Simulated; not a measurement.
## Run report: C2H6BFS, geometry relaxation

The run: geometry relaxation of C2H6BFS. Method and program: RKS PBE0-D4/def2-SVP.

The input holds or restrains some coordinates. Forces given for the steps count only the free coordinates. Figures and captions count atoms from 1; the log counts them from 0 in places.

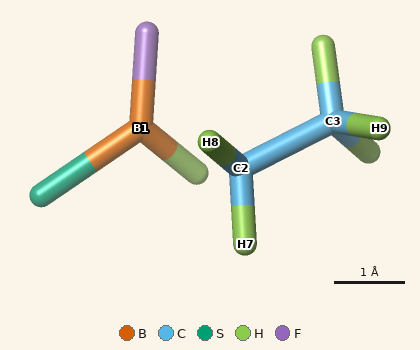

*The structure as given in the input (stick view, seen at a tilt; atoms are numbered from 1 in the order of the input).*

Bond lengths as drawn: B–F 1.35 Å, B–H 1.20 Å, B–S 1.73 Å, C–C 1.51 Å and C–H 1.08 to 1.09 Å.

Input:
```yaml
crystal:
  periodic: [false, false, false]
  atoms:
    - {symbol: B, position_ang: [0.672500, 0.023600, 1.341200]}
    - {symbol: C, position_ang: [-0.121200, 0.573200, -0.212900]}
    - {symbol: C, position_ang: [-0.656400, -0.513900, -1.110400]}
    - {symbol: S, position_ang: [1.733700, 1.074100, 2.210200]}
    - {symbol: H, position_ang: [1.316300, -0.204700, 0.355800]}
    - {symbol: F, position_ang: [-0.075300, -0.981900, 1.843900]}
    - {symbol: H, position_ang: [0.467300, 1.319200, -0.736600]}
    - {symbol: H, position_ang: [-0.928500, 1.062300, 0.329800]}
    - {symbol: H, position_ang: [-1.428800, -0.103000, -1.760800]}
    - {symbol: H, position_ang: [0.123200, -0.937700, -1.739400]}
    - {symbol: H, position_ang: [-1.102600, -1.311200, -0.520900]}
basis:
  gaussian: {orbitals: def2-SVP}
hamiltonian: {xc: pbe0, dispersion: d4}
relax: {f_tol: 0.04, max_steps: 150, escape_saddle: false, constraints: [{distance: [1, 4]}, {distance: [0, 1]}, {distance: [3, 4]}]}
```

Run as:
```bash
dft run in.yaml --threads 4 --pin off --events-out ev --progress --plain --max-ram 9574MiB
```

Log:
```
Functional definition: PBE0
  name "PBE0"
  cite "Adamo & Barone, J. Chem. Phys. 110, 6158 (1999) doi:10.1063/1.478522"
  cite "Perdew, Burke & Ernzerhof, Phys. Rev. Lett. 77, 3865 (1996) doi:10.1103/PhysRevLett.77.3865"
  parent pbe
  parameter a = 0.25
  parameter kappa = 0.804
  parameter beta = 0.06672455060314922
  exchange = (1 - a)*pbe_x(kappa = kappa, mu = beta*pi^2/3) + a*exact_x
  correlation = pbe_c(beta = beta)
1132 factors; integrals over basis functions are off by at most 2.3e-4 eV
mean field evaluation 1: about -16376.7196 eV, gradient 4.8e1 eV
mean field evaluation 2: about -16367.8898 eV, gradient 7.3e1 eV
mean field evaluation 4: about -16382.2699 eV, gradient 5.5e0 eV
mean field evaluation 8: about -16382.4086 eV, gradient 6.2e-1 eV
mean field evaluation 16: about -16382.4096 eV, gradient 4.9e-4 eV
mean field -16382.40960002 eV, -602.0424484046 hartree, gradient 2.2e-5 eV, S^2 0.000000; 0 other end points of the search recorded, 0 dependent functions left out
the calculation of the forces begins
reference -16382.40962494 eV, -602.0424493204 hartree; 24, 24 occupied and 80, 80 virtual orbitals, 1132 factors
relax step   1: F+E_penalty+E_count = -16382.58461550 eV  Δ(F+E_penalty+E_count) = +0.000e0 eV  max|allowed force component| = 1.431e0 eV/Å  Δτ_max = 0.0000 Å  (30 SCF iters, accepted)
  distance C 1 - H 4 held at 1.730594 Å   reaction = +9.7380e-1 eV/Å
  distance B 0 - C 1 held at 1.829548 Å   reaction = -7.4282e-1 eV/Å
  distance S 3 - H 4 held at 2.290928 Å   reaction = -5.5097e-2 eV/Å
these checks for a lower state are left out or cut short: starts, cluster_reference, orbital_swaps, neighbouring_geometries, increment
1132 factors; integrals over basis functions are off by at most 2.5e-4 eV
mean field -16382.56331480 eV, -602.0480973186 hartree, gradient 2.2e-5 eV, S^2 0.000000; 0 other end points of the search recorded, 0 dependent functions left out
the calculation of the forces begins
reference -16382.56333985 eV, -602.0480982394 hartree; 24, 24 occupied and 80, 80 virtual orbitals, 1132 factors
relax step   2: F+E_penalty+E_count = -16382.73787000 eV  Δ(F+E_penalty+E_count) = -1.533e-1 eV  max|allowed force component| = 7.096e-1 eV/Å  Δτ_max = 0.0840 Å  (34 SCF iters, accepted)
  distance C 1 - H 4 held at 1.730594 Å   reaction = +1.2721e0 eV/Å
  distance B 0 - C 1 held at 1.829548 Å   reaction = -5.3451e-1 eV/Å
  distance S 3 - H 4 held at 2.290928 Å   reaction = +4.4783e-1 eV/Å
these checks for a lower state are left out or cut short: starts, cluster_reference, orbital_swaps, neighbouring_geometries, increment
1132 factors; integrals over basis functions are off by at most 3.2e-4 eV
mean field evaluation 32: about -16382.6056 eV, gradient 2.3e-5 eV
mean field -16382.60557883 eV, -602.0496504933 hartree, gradient 2.3e-5 eV, S^2 0.000000; 0 other end points of the search recorded, 0 dependent functions left out
the calculation of the forces begins
reference -16382.60560390 eV, -602.0496514143 hartree; 24, 24 occupied and 80, 80 virtual orbitals, 1132 factors
relax step   3: F+E_penalty+E_count = -16382.78017430 eV  Δ(F+E_penalty+E_count) = -4.230e-2 eV  max|allowed force component| = 1.717e-1 eV/Å  Δτ_max = 0.0622 Å  (34 SCF iters, accepted)
  distance C 1 - H 4 held at 1.730594 Å   reaction = +1.4426e0 eV/Å
  distance B 0 - C 1 held at 1.829548 Å   reaction = -4.1339e-1 eV/Å
  distance S 3 - H 4 held at 2.290928 Å   reaction = +7.4217e-1 eV/Å
these checks for a lower state are left out or cut short: starts, cluster_reference, orbital_swaps, neighbouring_geometries, increment
1132 factors; integrals over basis functions are off by at most 3.4e-4 eV
mean field -16382.60918205 eV, -602.0497829088 hartree, gradient 1.7e-5 eV, S^2 0.000000; 0 other end points of the search recorded, 0 dependent functions left out
the calculation of the forces begins
reference -16382.60920714 eV, -602.0497838309 hartree; 24, 24 occupied and 80, 80 virtual orbitals, 1132 factors
relax step   4: F+E_penalty+E_count = -16382.78372238 eV  Δ(F+E_penalty+E_count) = -3.548e-3 eV  max|allowed force component| = 1.503e-1 eV/Å  Δτ_max = 0.0383 Å  (36 SCF iters, accepted)
  distance C 1 - H 4 held at 1.730594 Å   reaction = +1.4922e0 eV/Å
  distance B 0 - C 1 held at 1.829548 Å   reaction = -3.6568e-1 eV/Å
  distance S 3 - H 4 held at 2.290928 Å   reaction = +8.2402e-1 eV/Å
these checks for a lower state are left out or cut short: starts, cluster_reference, orbital_swaps, neighbouring_geometries, increment
1132 factors; integrals over basis functions are off by at most 3.4e-4 eV
mean field -16382.61030027 eV, -602.0498240030 hartree, gradient 2.3e-5 eV, S^2 0.000000; 0 other end points of the search recorded, 0 dependent functions left out
the calculation of the forces begins
reference -16382.61032536 eV, -602.0498249249 hartree; 24, 24 occupied and 80, 80 virtual orbitals, 1132 factors
relax step   5: F+E_penalty+E_count = -16382.78503244 eV  Δ(F+E_penalty+E_count) = -1.310e-3 eV  max|allowed force component| = 7.951e-2 eV/Å  Δτ_max = 0.0194 Å  (34 SCF iters, accepted)
  distance C 1 - H 4 held at 1.730594 Å   reaction = +1.4980e0 eV/Å
  distance B 0 - C 1 held at 1.829548 Å   reaction = -3.5225e-1 eV/Å
  distance S 3 - H 4 held at 2.290928 Å   reaction = +8.2902e-1 eV/Å
these checks for a lower state are left out or cut short: starts, cluster_reference, orbital_swaps, neighbouring_geometries, increment
1132 factors; integrals over basis functions are off by at most 3.4e-4 eV
mean field -16382.61109164 eV, -602.0498530853 hartree, gradient 2.6e-5 eV, S^2 0.000000; 0 other end points of the search recorded, 0 dependent functions left out
the calculation of the forces begins
reference -16382.61111672 eV, -602.0498540067 hartree; 24, 24 occupied and 80, 80 virtual orbitals, 1132 factors
relax step   6: F+E_penalty+E_count = -16382.78595691 eV  Δ(F+E_penalty+E_count) = -9.245e-4 eV  max|allowed force component| = 2.667e-2 eV/Å  Δτ_max = 0.0378 Å  (35 SCF iters, accepted)
  distance C 1 - H 4 held at 1.730594 Å   reaction = +1.4958e0 eV/Å
  distance B 0 - C 1 held at 1.829548 Å   reaction = -3.6583e-1 eV/Å
  distance S 3 - H 4 held at 2.290928 Å   reaction = +8.3664e-1 eV/Å
1132 factors; integrals over basis functions are off by at most 3.4e-4 eV
mean field evaluation 64: about -16382.6105 eV, gradient 5.1e-1 eV
```

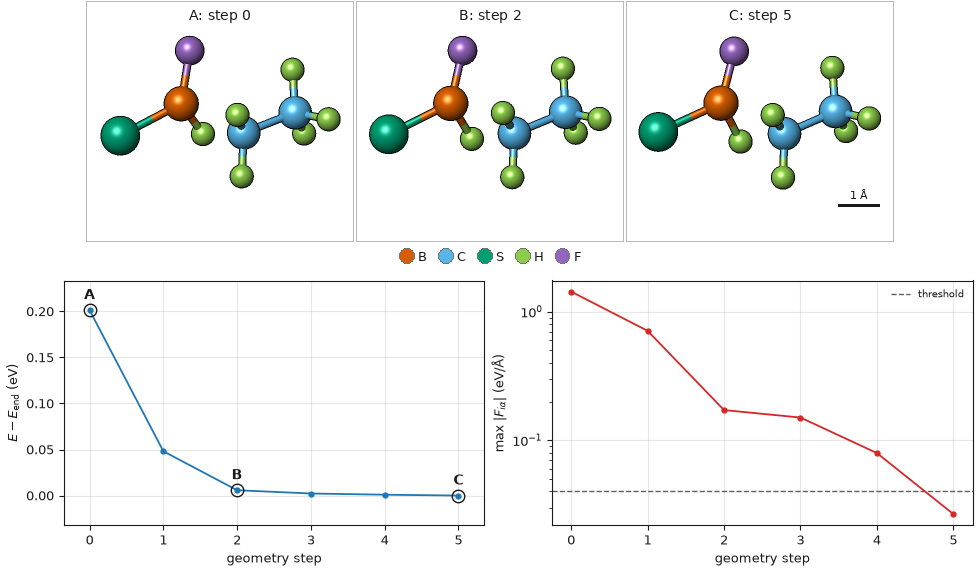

*Frames of the restrained relaxation (ball-and-stick view, seen at a tilt) above the curves, on which the letters mark them (the first geometry is step 0 here and step 1 in the log).*

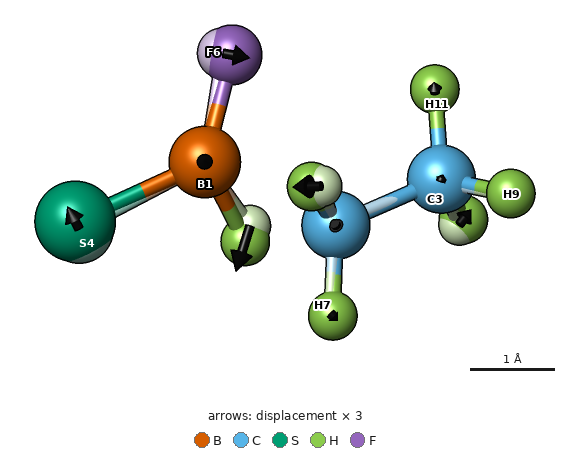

*Start (faint) and end (solid) with the displacements as black arrows, magnified 3 times (ball-and-stick view, seen at a tilt). The two geometries are laid on each other by the best rigid fit.*

The atom that moves furthest after the best rigid fit is H5 (0.20 Å). Largest moves by element: H 0.20 Å, F 0.11 Å, S 0.11 Å, B 0.06 Å, C 0.06 Å. Among the contacts that change: B1–H5 1.199 → 1.335 Å, C2–H8 1.089 → 1.105 Å, C2–H7 1.085 → 1.097 Å, C2–C3 1.508 → 1.502 Å. Among the angles that change: S4–B1–H5 101.5° → 96.0°, C3–C2–H8 110.9° → 113.8°, C3–C2–H7 113.6° → 116.1°. The energy falls by 0.201 eV in 5 geometry steps. The largest force component goes from 1.4 to 0.027 eV/Å. (Atoms are counted from 1 in the order of the input.)

```
mean field -16382.61109164 eV, -602.0498530853 hartree, gradient 2.6e-5 eV, S^2 0.000000; 1 other end points of the search recorded, 0 dependent functions left out
the calculation of the forces begins
reference -16382.61111672 eV, -602.0498540067 hartree; 24, 24 occupied and 80, 80 virtual orbitals, 1132 factors
Total energy: -16382.78598198 eV, -602.0562801866 hartree
Atom 0 at     0.626387     0.062194     1.363300 Å, force     0.154130    -0.093315     0.307203 eV/Å
Atom 1 at    -0.087466     0.548532    -0.249504 Å, force     1.151294    -0.451245     0.149953 eV/Å
Atom 2 at    -0.675823    -0.537941    -1.103408 Å, force     0.001483     0.003647     0.004043 eV/Å
Atom 3 at     1.695022     1.040509     2.303276 Å, force    -0.085208    -0.398539    -0.716383 eV/Å
Atom 4 at     1.435525    -0.055176     0.308160 Å, force    -1.237210     0.931529     0.257719 eV/Å
Atom 5 at    -0.126211    -0.990538     1.743055 Å, force     0.000283    -0.009193     0.003646 eV/Å
Atom 6 at     0.471438     1.328656    -0.779927 Å, force     0.009920     0.006320    -0.004962 eV/Å
Atom 7 at    -0.821054     1.041936     0.413001 Å, force     0.004653     0.005210    -0.000650 eV/Å
Atom 8 at    -1.453310    -0.112729    -1.758817 Å, force    -0.002750     0.002794    -0.005818 eV/Å
Atom 9 at     0.078691    -1.007371    -1.751359 Å, force     0.003514     0.001401     0.003838 eV/Å
Atom 10 at    -1.142999    -1.318072    -0.487876 Å, force    -0.000108     0.001391     0.001411 eV/Å
Dipole moment:    -0.346244     0.010188    -0.853130 e Å
```

Trajectory as extended XYZ (Å, eV, eV/Å), 6 frames, from step=1 to step=6:
```
11
Properties=species:S:1:pos:R:3:forces:R:3 step=1 energy=-16382.58461
B     0.6725    0.0236    1.3412   -1.1092   0.6121   1.9741
C    -0.1212    0.5732   -0.2129    0.6488  -1.1519  -0.4086
C    -0.6564   -0.5139   -1.1104    0.2621   0.2800   0.3848
S     1.7337    1.0741    2.2102    0.0078  -0.3155  -0.5237
H     1.3163   -0.2047    0.3558    0.3811   0.5825  -1.5633
F    -0.0753   -0.9819    1.8439   -0.1858  -0.1148  -0.1143
H     0.4673    1.3192   -0.7366    0.3538   0.3011  -0.0201
H    -0.9285    1.0623    0.3298   -0.1388   0.1717   0.6052
H    -1.4288   -0.1030   -1.7608   -0.2830   0.1498  -0.2547
H     0.1232   -0.9377   -1.7394    0.2715  -0.1960  -0.2661
H    -1.1026   -1.3112   -0.5209   -0.2082  -0.3190   0.1867
11
Properties=species:S:1:pos:R:3:forces:R:3 step=2 energy=-16382.73787
B     0.6495    0.0628    1.3528   -0.4841   0.0154   1.1248
C    -0.1222    0.5608   -0.2295    1.0078  -0.7344   0.0300
C    -0.6638   -0.5290   -1.1196    0.0679   0.1787   0.1987
S     1.7499    1.0600    2.2355   -0.0964  -0.3668  -0.6438
H     1.3533   -0.1492    0.3306   -0.4193   0.8327  -0.5671
F    -0.1117   -0.9566    1.8132   -0.0565   0.0217  -0.0520
H     0.4848    1.3246   -0.7247   -0.0550   0.1127  -0.0479
H    -0.8939    1.0353    0.4014    0.0875  -0.0076   0.0491
H    -1.4384   -0.1129   -1.7784   -0.0732   0.0359  -0.0839
H     0.1157   -0.9674   -1.7547    0.0653  -0.0308  -0.0601
H    -1.1230   -1.3285   -0.5266   -0.0440  -0.0575   0.0522
11
Properties=species:S:1:pos:R:3:forces:R:3 step=3 energy=-16382.78017
B     0.6289    0.0727    1.3672   -0.0071  -0.1790   0.4930
C    -0.0994    0.5501   -0.2418    1.0685  -0.4771   0.1705
C    -0.6627   -0.5335   -1.1178   -0.0242  -0.0016   0.0157
S     1.7476    1.0435    2.2538   -0.1164  -0.4068  -0.6549
H     1.3957   -0.1220    0.3131   -1.0480   0.9941   0.0728
F    -0.1578   -0.9414    1.7993    0.0870   0.1224  -0.0830
H     0.4556    1.3487   -0.7543   -0.0297  -0.0767   0.0746
H    -0.8494    1.0061    0.4335    0.0572   0.0009  -0.0910
H    -1.4455   -0.1143   -1.7727    0.0285  -0.0137   0.0165
H     0.1076   -0.9789   -1.7659   -0.0345   0.0100   0.0138
H    -1.1202   -1.3310   -0.5144    0.0187   0.0274  -0.0279
11
Properties=species:S:1:pos:R:3:forces:R:3 step=4 energy=-16382.78372
B     0.6286    0.0765    1.3713    0.0580  -0.2436   0.3057
C    -0.0978    0.5435   -0.2417    1.1747  -0.4027   0.1475
C    -0.6701   -0.5363   -1.1148    0.0215  -0.0263   0.0120
S     1.7387    1.0405    2.2751   -0.1156  -0.3902  -0.6973
H     1.4159   -0.0898    0.3087   -1.1958   0.9663   0.2455
F    -0.1476   -0.9525    1.7798    0.0616   0.0701  -0.0041
H     0.4646    1.3339   -0.7539   -0.0333  -0.0001  -0.0159
H    -0.8461    1.0150    0.4210    0.0286   0.0189  -0.0048
H    -1.4485   -0.1129   -1.7709    0.0093   0.0064   0.0130
H     0.0953   -0.9883   -1.7630   -0.0131  -0.0046   0.0047
H    -1.1327   -1.3295   -0.5117    0.0040   0.0059  -0.0063
11
Properties=species:S:1:pos:R:3:forces:R:3 step=5 energy=-16382.78503
B     0.6267    0.0701    1.3681    0.1076  -0.1713   0.2860
C    -0.0939    0.5467   -0.2445    1.1649  -0.4562   0.1538
C    -0.6708   -0.5370   -1.1097    0.0028  -0.0033  -0.0013
S     1.7228    1.0392    2.2836   -0.0946  -0.3884  -0.6926
H     1.4226   -0.0788    0.3067   -1.2199   0.9597   0.2671
F    -0.1421   -0.9661    1.7671    0.0340   0.0335  -0.0058
H     0.4659    1.3336   -0.7637   -0.0034   0.0088  -0.0163
H    -0.8372    1.0259    0.4174    0.0112   0.0161   0.0052
H    -1.4496   -0.1133   -1.7646   -0.0029   0.0022  -0.0013
H     0.0900   -0.9946   -1.7587   -0.0001  -0.0028   0.0035
H    -1.1340   -1.3258   -0.5019    0.0005   0.0016   0.0017
11
Properties=species:S:1:pos:R:3:forces:R:3 step=6 energy=-16382.78596
B     0.6264    0.0622    1.3633    0.1541  -0.0933   0.3072
C    -0.0875    0.5485   -0.2495    1.1513  -0.4512   0.1500
C    -0.6758   -0.5379   -1.1034    0.0015   0.0036   0.0040
S     1.6950    1.0405    2.3033   -0.0852  -0.3985  -0.7164
H     1.4355   -0.0552    0.3082   -1.2372   0.9315   0.2577
F    -0.1262   -0.9905    1.7431    0.0003  -0.0092   0.0036
H     0.4714    1.3287   -0.7799    0.0099   0.0063  -0.0050
H    -0.8211    1.0419    0.4130    0.0047   0.0052  -0.0006
H    -1.4533   -0.1127   -1.7588   -0.0027   0.0028  -0.0058
H     0.0787   -1.0074   -1.7514    0.0035   0.0014   0.0038
H    -1.1430   -1.3181   -0.4879   -0.0001   0.0014   0.0014
```

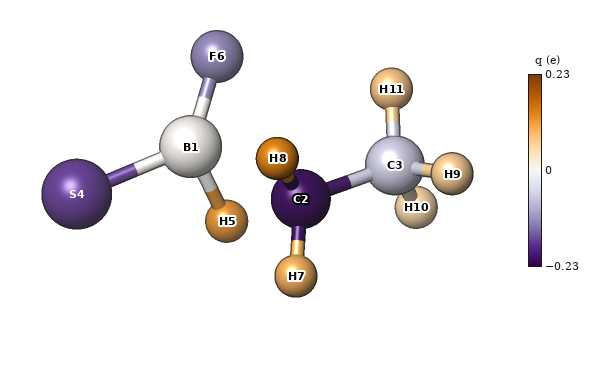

*Mulliken charges, as the colour of each atom (ball-and-stick view, seen at a tilt; atoms are numbered from 1 in the order of the input).*

By element: B +0.01, C −0.22 to −0.06, S −0.18, H +0.06 to +0.14 and F −0.13 e.

Key numbers:

```csv
quantity,value
outcome,converged under the restraints of the input
total energy,−16382.7860 eV
mean-field energy,−16382.6111 eV
dispersion energy,−0.1749 eV
SCF solution under orbital rotations,stable
"largest force (length of the vector) at the end, held atoms and coordinates included",1.570 eV/Å
dipole moment,4.42 D
hardware,"4 threads of Arm Neoverse V2, 23 GiB of memory available, shared host"
wall time,9.5 s (CPU time 33 s)
peak memory,0.23 GiB
```
